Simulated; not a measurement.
**Molecular dynamics of CH₈B₂OSi (part 1 of 2)**

The run: molecular dynamics of CH₈B₂OSi, SMILES OBCB[SiH3]. Method and program: UKS PBE-d3bjatm/6-31G*.

The geometry comes from this level: PBE0-D4/def2-TZVP. Figures and captions count atoms from 1; the log counts them from 0 in places.

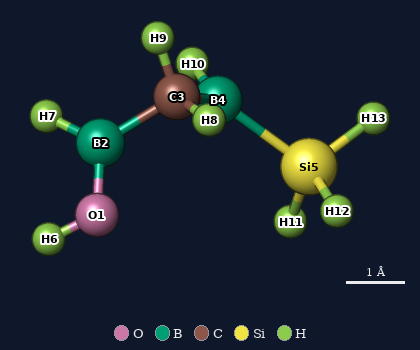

Fig. 1: The starting structure (ball-and-stick view, seen at a tilt; atoms are numbered from 1 in the order of the input). Bond lengths as drawn: B–C 1.54 to 1.57 Å, B–H 1.20 Å, B–O 1.35 Å, B–Si 2.02 Å, C–H 1.09 to 1.10 Å, H–O 0.96 Å and H–Si 1.49 Å.

Input file:
```yaml
crystal:
  periodic: [false, false, false]
  atoms:
    - {symbol: O, position_ang: [-1.839843, 1.494307, 0.518376]}
    - {symbol: B, position_ang: [-0.502795, 1.566331, 0.716570]}
    - {symbol: C, position_ang: [0.264433, 0.257322, 1.135125]}
    - {symbol: B, position_ang: [0.950545, -0.251725, -0.151758]}
    - {symbol: Si, position_ang: [0.310862, -1.825465, -1.238309]}
    - {symbol: H, position_ang: [-2.232151, 2.334372, 0.268777]}
    - {symbol: H, position_ang: [0.071219, 2.610418, 0.555025]}
    - {symbol: H, position_ang: [-0.425986, -0.450597, 1.597211]}
    - {symbol: H, position_ang: [1.029500, 0.603499, 1.842723]}
    - {symbol: H, position_ang: [1.895952, 0.357319, -0.575755]}
    - {symbol: H, position_ang: [-0.039484, -1.382978, -2.620520]}
    - {symbol: H, position_ang: [-0.873703, -2.522607, -0.663670]}
    - {symbol: H, position_ang: [1.412053, -2.824894, -1.368897]}
basis:
  gaussian: {orbitals: "6-31G*"}
magnetization: {spin_polarized: true, initial_magnetization: 0}
hamiltonian: {xc: {name: PBE}, dispersion: d3bjatm}
md: {timestep: 2 fs, n_steps: 20, ensemble: nve, temperature: 500, initial_velocities: maxwell_boltzmann, seed: 976}
```

Run on 4 threads of Arm Neoverse V1, 23 GiB of memory available, shared host.

Launched with:
```bash
dft run in.yaml --threads 4 --pin off --events-out ev --progress --plain --max-ram 10444MiB
```

Output:
```
Functional definition: PBE
  name "PBE"
  cite "Perdew, Burke & Ernzerhof, Phys. Rev. Lett. 77, 3865 (1996) doi:10.1103/PhysRevLett.77.3865"
  parent pbe
  parameter kappa = 0.804
  parameter beta = 0.06672455060314922
  exchange = pbe_x(kappa = kappa, mu = beta*pi^2/3)
  correlation = pbe_c(beta = beta)
1150 factors; their error is unknown
mean field evaluation 1: about -12425.5022 eV, gradient 4.5e1 eV
mean field evaluation 2: about -12407.3259 eV, gradient 7.8e1 eV
mean field evaluation 4: about -12433.9597 eV, gradient 5.6e0 eV
mean field evaluation 8: about -12434.1107 eV, gradient 1.2e-1 eV
mean field evaluation 16: about -12434.0189 eV, gradient 2.1e-4 eV
mean field -12434.01890094 eV, -456.9417665288 hartree, gradient 1.9e-5 eV, S^2 0.000000; 0 other end points of the search recorded, 0 dependent functions left out
the calculation of the forces begins
reference -12434.01893832 eV, -456.9417679024 hartree; 23, 23 occupied and 72, 72 virtual orbitals, 1150 factors
md step     0: t =     0.00 fs  T =   500.0 K  F+E_penalty+E_count = -12434.26992514 eV  E_kin = 0.710930 eV  conserved = -12433.55899514 eV  (31 SCF iters)
these checks for a lower state are left out or cut short: starts, cluster_reference, orbital_swaps, neighbouring_geometries, increment
1150 factors; their error is unknown
mean field -12433.67980410 eV, -456.9293049498 hartree, gradient 1.9e-5 eV, S^2 0.000000; 0 other end points of the search recorded, 0 dependent functions left out
[... from here on the field's lines of each further geometry are left out, up to the last ...]
md step     1: t =     2.00 fs  T =   374.2 K  F+E_penalty+E_count = -12433.93156885 eV  E_kin = 0.532036 eV  conserved = -12433.39953333 eV  (30 SCF iters, 5 dispersion substeps)
md step     2: t =     4.00 fs  T =   372.7 K  F+E_penalty+E_count = -12433.93576955 eV  E_kin = 0.529966 eV  conserved = -12433.40580401 eV  (30 SCF iters, 5 dispersion substeps)
md step     3: t =     6.00 fs  T =   264.5 K  F+E_penalty+E_count = -12433.75509564 eV  E_kin = 0.376036 eV  conserved = -12433.37905927 eV  (31 SCF iters, 5 dispersion substeps)
md step     4: t =     8.00 fs  T =   326.1 K  F+E_penalty+E_count = -12433.91253447 eV  E_kin = 0.463616 eV  conserved = -12433.44891870 eV  (30 SCF iters, 5 dispersion substeps)
md step     5: t =    10.00 fs  T =   190.9 K  F+E_penalty+E_count = -12433.49113585 eV  E_kin = 0.271412 eV  conserved = -12433.21972372 eV  (31 SCF iters, 5 dispersion substeps)
md step     6: t =    12.00 fs  T =   412.8 K  F+E_penalty+E_count = -12433.90855951 eV  E_kin = 0.586903 eV  conserved = -12433.32165619 eV  (30 SCF iters, 5 dispersion substeps)
md step     7: t =    14.00 fs  T =   300.3 K  F+E_penalty+E_count = -12433.68768988 eV  E_kin = 0.427046 eV  conserved = -12433.26064363 eV  (31 SCF iters, 5 dispersion substeps)
md step     8: t =    16.00 fs  T =   439.7 K  F+E_penalty+E_count = -12433.95038792 eV  E_kin = 0.625147 eV  conserved = -12433.32524136 eV  (31 SCF iters, 5 dispersion substeps)
md step     9: t =    18.00 fs  T =   248.6 K  F+E_penalty+E_count = -12433.51264011 eV  E_kin = 0.353455 eV  conserved = -12433.15918560 eV  (30 SCF iters, 5 dispersion substeps)
md step    10: t =    20.00 fs  T =   391.2 K  F+E_penalty+E_count = -12433.89615731 eV  E_kin = 0.556233 eV  conserved = -12433.33992452 eV  (31 SCF iters, 5 dispersion substeps)
md step    11: t =    22.00 fs  T =   207.1 K  F+E_penalty+E_count = -12433.55559479 eV  E_kin = 0.294509 eV  conserved = -12433.26108543 eV  (31 SCF iters, 5 dispersion substeps)
md step    12: t =    24.00 fs  T =   352.9 K  F+E_penalty+E_count = -12433.83511479 eV  E_kin = 0.501738 eV  conserved = -12433.33337702 eV  (31 SCF iters, 5 dispersion substeps)
md step    13: t =    26.00 fs  T =   204.6 K  F+E_penalty+E_count = -12433.45677569 eV  E_kin = 0.290858 eV  conserved = -12433.16591774 eV  (31 SCF iters, 5 dispersion substeps)
md step    14: t =    28.00 fs  T =   397.4 K  F+E_penalty+E_count = -12433.89425786 eV  E_kin = 0.565034 eV  conserved = -12433.32922350 eV  (30 SCF iters, 5 dispersion substeps)
md step    15: t =    30.00 fs  T =   310.6 K  F+E_penalty+E_count = -12433.71606739 eV  E_kin = 0.441585 eV  conserved = -12433.27448257 eV  (31 SCF iters, 5 dispersion substeps)
md step    16: t =    32.00 fs  T =   464.5 K  F+E_penalty+E_count = -12433.99595880 eV  E_kin = 0.660483 eV  conserved = -12433.33547565 eV  (30 SCF iters, 5 dispersion substeps)
md step    17: t =    34.00 fs  T =   277.4 K  F+E_penalty+E_count = -12433.61365154 eV  E_kin = 0.394462 eV  conserved = -12433.21918966 eV  (30 SCF iters, 5 dispersion substeps)
md step    18: t =    36.00 fs  T =   404.1 K  F+E_penalty+E_count = -12434.01449159 eV  E_kin = 0.574522 eV  conserved = -12433.43996984 eV  (31 SCF iters, 5 dispersion substeps)
md step    19: t =    38.00 fs  T =   266.5 K  F+E_penalty+E_count = -12433.74508717 eV  E_kin = 0.378884 eV  conserved = -12433.36620326 eV  (31 SCF iters, 5 dispersion substeps)
the calculation of the forces begins
reference -12433.57062432 eV, -456.9252926668 hartree; 23, 23 occupied and 72, 72 virtual orbitals, 1150 factors
1150 factors; their error is unknown
mean field evaluation 160: about -12433.6634 eV, gradient 1.8e-1 eV
mean field -12433.57058778 eV, -456.9252913243 hartree, gradient 1.4e-5 eV, S^2 0.000000; 1 other end points of the search recorded, 0 dependent functions left out
the calculation of the forces begins
reference -12433.57062432 eV, -456.9252926668 hartree; 23, 23 occupied and 72, 72 virtual orbitals, 1150 factors
md step    20: t =    40.00 fs  T =   305.8 K  F+E_penalty+E_count = -12433.82778693 eV  E_kin = 0.434755 eV  conserved = -12433.39303217 eV  (32 SCF iters, 5 dispersion substeps)
```

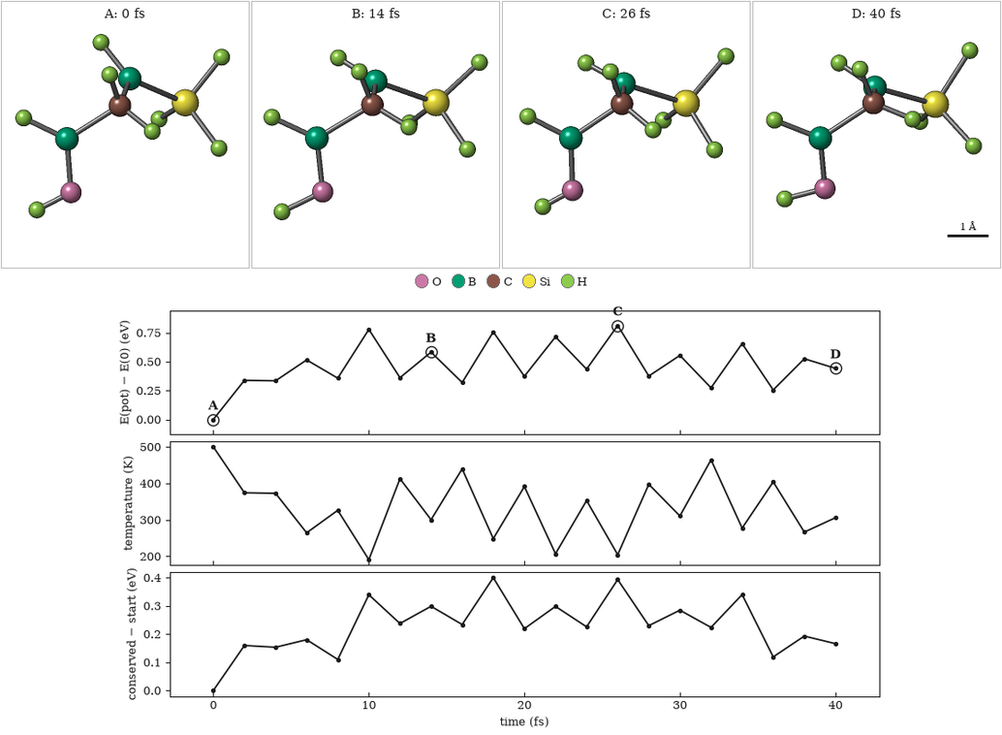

Fig. 2: Frames of the molecular dynamics (ball-and-stick, seen at a tilt) above the curves, on which the letters mark them. The trajectory kept here has 21 frames over 40 fs. The temperature starts at 500 K, ranges from 191 to 500 K and averages 326 K over the second half. The potential energy ends 0.442 eV above its first value. The conserved quantity stays within 0.4 eV. After an unweighted best fit of the last frame on the first, the root-mean-square displacement is 0.31 Å, and H10 has moved furthest (0.59 Å).

```
Total energy: -12433.82782346 eV, -456.9347445611 hartree
Atom 0 at    -1.725836     1.382118     0.320002 Å, force     0.100136     2.888461    -0.656968 eV/Å
Atom 1 at    -0.470070     1.533340     0.880475 Å, force    -0.067334    -0.223533    -0.089593 eV/Å
Atom 2 at     0.341527     0.201812     1.229465 Å, force     0.538969     0.697391     0.054766 eV/Å
Atom 3 at     0.745238    -0.102245    -0.223108 Å, force    -0.029458    -0.246686    -0.022882 eV/Å
Atom 4 at     0.266505    -1.782648    -1.210612 Å, force     0.444019    -0.703056    -0.482783 eV/Å
Atom 5 at    -1.936105     2.359196     0.010356 Å, force    -0.058317    -2.380876     0.661559 eV/Å
Atom 6 at     0.031643     2.685354     0.955867 Å, force    -0.259176    -0.974040     0.017520 eV/Å
Atom 7 at    -0.111933    -0.707817     1.605850 Å, force    -0.586659     0.068848     0.871492 eV/Å
Atom 8 at     1.198111     0.606173     1.823352 Å, force    -0.220336    -0.477666    -0.104662 eV/Å
Atom 9 at     1.401388     0.684331    -0.776371 Å, force     0.671868     0.796051    -0.751288 eV/Å
Atom 10 at    -0.126820    -1.625611    -2.714355 Å, force     0.379668    -0.106304     0.817330 eV/Å
Atom 11 at    -0.826886    -2.584965    -0.557226 Å, force    -0.020610     0.020081    -0.006098 eV/Å
Atom 12 at     1.566524    -2.692242    -1.052390 Å, force    -0.892771     0.641329    -0.308394 eV/Å
Dipole moment:    -0.081860     0.474611     0.144317 e Å
```

Trajectory as extended XYZ (Å, eV, eV/Å), 21 frames, from step=0 to step=20:
```
13
Properties=species:S:1:pos:R:3:forces:R:3 step=0 time_fs=0.0 energy=-12434.26993 temperature=500.0
O    -1.8398    1.4943    0.5184   -0.2980  -0.8971   0.1413
B    -0.5028    1.5663    0.7166    0.3128   0.1998  -0.0356
C     0.2644    0.2573    1.1351    0.0156  -0.0956  -0.0299
B     0.9505   -0.2517   -0.1518   -0.0291  -0.0439  -0.0759
Si    0.3109   -1.8255   -1.2383    0.0306   0.1927   0.1565
H    -2.2322    2.3344    0.2688   -0.2348   0.7372  -0.1984
H     0.0712    2.6104    0.5550    0.1320   0.1915  -0.0238
H    -0.4260   -0.4506    1.5972   -0.2271  -0.2276   0.1622
H     1.0295    0.6035    1.8427    0.2123   0.1220   0.2112
H     1.8960    0.3573   -0.5758    0.1814   0.1131  -0.0790
H    -0.0395   -1.3830   -2.6205   -0.0588   0.0351  -0.2470
H    -0.8737   -2.5226   -0.6637   -0.2037  -0.1450   0.0668
H     1.4121   -2.8249   -1.3689    0.1667  -0.1822  -0.0485
13
Properties=species:S:1:pos:R:3:forces:R:3 step=1 time_fs=2.0 energy=-12433.93157 temperature=374.2
O    -1.8350    1.4888    0.5059    1.4043  -4.5548   1.1152
B    -0.5068    1.5780    0.7184    1.0846   0.0352   0.1764
C     0.2679    0.2511    1.1397   -0.4921  -0.3997   0.3987
B     0.9395   -0.2365   -0.1481   -0.4631  -0.5620  -0.0891
Si    0.3131   -1.8271   -1.2402   -0.7878   0.5406   1.1164
H    -2.1662    2.2930    0.3052   -2.2100   4.8049  -1.2993
H     0.1018    2.6522    0.5536   -0.3918  -0.5784   0.1150
H    -0.3511   -0.5334    1.6176   -0.2734   0.3590  -0.1150
H     1.0244    0.5760    1.8575    0.4691   0.3239   0.2155
H     1.8157    0.4082   -0.5685    0.8992   0.5514  -0.5092
H    -0.0564   -1.3849   -2.5755   -0.1991   0.2474  -0.9518
H    -0.8883   -2.5319   -0.6623    0.0055   0.0509   0.0028
H     1.3373   -2.8348   -1.3558    0.9545  -0.8185  -0.1756
13
Properties=species:S:1:pos:R:3:forces:R:3 step=2 time_fs=4.0 energy=-12433.93577 temperature=372.7
O    -1.8267    1.4723    0.4962   -1.6702   2.7346  -0.5999
B    -0.5070    1.5899    0.7209    1.4667  -0.1423   0.3201
C     0.2698    0.2435    1.1455   -0.3508  -0.5758   1.1471
B     0.9267   -0.2233   -0.1447    0.0288  -0.3694  -0.4914
Si    0.3143   -1.8281   -1.2406   -1.0011   0.4610   1.2398
H    -2.1849    2.4357    0.2918    0.6151  -2.3945   0.3619
H     0.1174    2.6719    0.5566   -0.5248  -0.8353   0.1856
H    -0.2867   -0.6025    1.6336   -0.3338   0.8652  -0.3013
H     1.0373    0.5609    1.8805    0.1608   0.2821  -0.2001
H     1.7699    0.4801   -0.5807    0.6088   0.3038  -0.4619
H    -0.0810   -1.3774   -2.5669   -0.1561   0.2242  -0.9418
H    -0.9026   -2.5392   -0.6608    0.1796   0.2105  -0.0493
H     1.2991   -2.8760   -1.3494    0.9770  -0.7639  -0.2089
13
Properties=species:S:1:pos:R:3:forces:R:3 step=3 time_fs=6.0 energy=-12433.75510 temperature=264.5
O    -1.8225    1.4624    0.4850   -1.7613   4.0008  -0.7013
B    -0.5020    1.6012    0.7245    1.0809  -0.9225   0.4413
C     0.2706    0.2342    1.1550    0.1529  -0.2234   1.4083
B     0.9141   -0.2114   -0.1431    0.8606   0.2906  -1.0294
Si    0.3142   -1.8284   -1.2393   -0.6298  -0.0386   0.5378
H    -2.1800    2.4866    0.2923    0.8845  -3.5323   0.4791
H     0.1129    2.6595    0.5666   -0.3023  -0.4643   0.1557
H    -0.2351   -0.6384    1.6381   -0.6033   0.8425  -0.1772
H     1.0564    0.5566    1.8959   -0.1774   0.1701  -0.5545
H     1.7474    0.5637   -0.6107   -0.1462  -0.3902  -0.1000
H    -0.1115   -1.3613   -2.5944    0.0878  -0.0258  -0.2600
H    -0.9101   -2.5385   -0.6612    0.2285   0.2685  -0.0486
H     1.2983   -2.9464   -1.3511    0.3249   0.0247  -0.1512
13
Properties=species:S:1:pos:R:3:forces:R:3 step=4 time_fs=8.0 energy=-12433.91253 temperature=326.1
O    -1.8225    1.4621    0.4721   -0.3310   1.8209  -0.1098
B    -0.4930    1.6092    0.7298    0.1814  -2.2758   0.5585
C     0.2719    0.2241    1.1690    0.5598   0.5314   0.8204
B     0.9045   -0.1984   -0.1451    1.1822   0.7051  -1.2282
Si    0.3131   -1.8287   -1.2372   -0.1864  -0.3958  -0.2423
H    -2.1413    2.4023    0.3111   -0.1178  -1.1330  -0.0585
H     0.0968    2.6294    0.5827    0.1786   0.4190   0.0454
H    -0.2065   -0.6421    1.6358   -0.9635   0.3217   0.1910
H     1.0687    0.5588    1.8900   -0.1603   0.1266  -0.4887
H     1.7194    0.6324   -0.6444   -0.5444  -0.8298   0.1586
H    -0.1387   -1.3462   -2.6318    0.3261  -0.2680   0.4144
H    -0.9088   -2.5275   -0.6634    0.1299   0.2150   0.0154
H     1.3099   -3.0160   -1.3585   -0.2546   0.7629  -0.0763
13
Properties=species:S:1:pos:R:3:forces:R:3 step=5 time_fs=10.0 energy=-12433.49114 temperature=190.9
O    -1.8233    1.4663    0.4590    3.2396  -6.4029   1.4298
B    -0.4835    1.6091    0.7370   -0.5737  -3.0608   0.5510
C     0.2749    0.2157    1.1857    0.4533   0.9581  -0.1422
B     0.8992   -0.1829   -0.1515    0.8932   0.6151  -1.0236
Si    0.3118   -1.8297   -1.2355    0.1453  -0.4121  -0.6840
H    -2.1071    2.2746    0.3277   -3.1780   7.2177  -1.5026
H     0.0875    2.6153    0.6004    0.4486   0.9368  -0.0150
H    -0.2149   -0.6334    1.6408   -1.0131  -0.0207   0.4147
H     1.0748    0.5658    1.8654    0.1709   0.1685  -0.0478
H     1.6704    0.6693   -0.6721   -0.4590  -0.8039   0.1907
H    -0.1533   -1.3413   -2.6534    0.4342  -0.3753   0.7244
H    -0.9026   -2.5082   -0.6651   -0.0705   0.0894   0.1247
H     1.3118   -3.0563   -1.3688   -0.4909   1.0901  -0.0203
```

Run time: the run behind this (13 atoms in its input) took 35 s (wall time) on 4 threads of Arm Neoverse V1. The machine was shared with other jobs. The program was a development build.
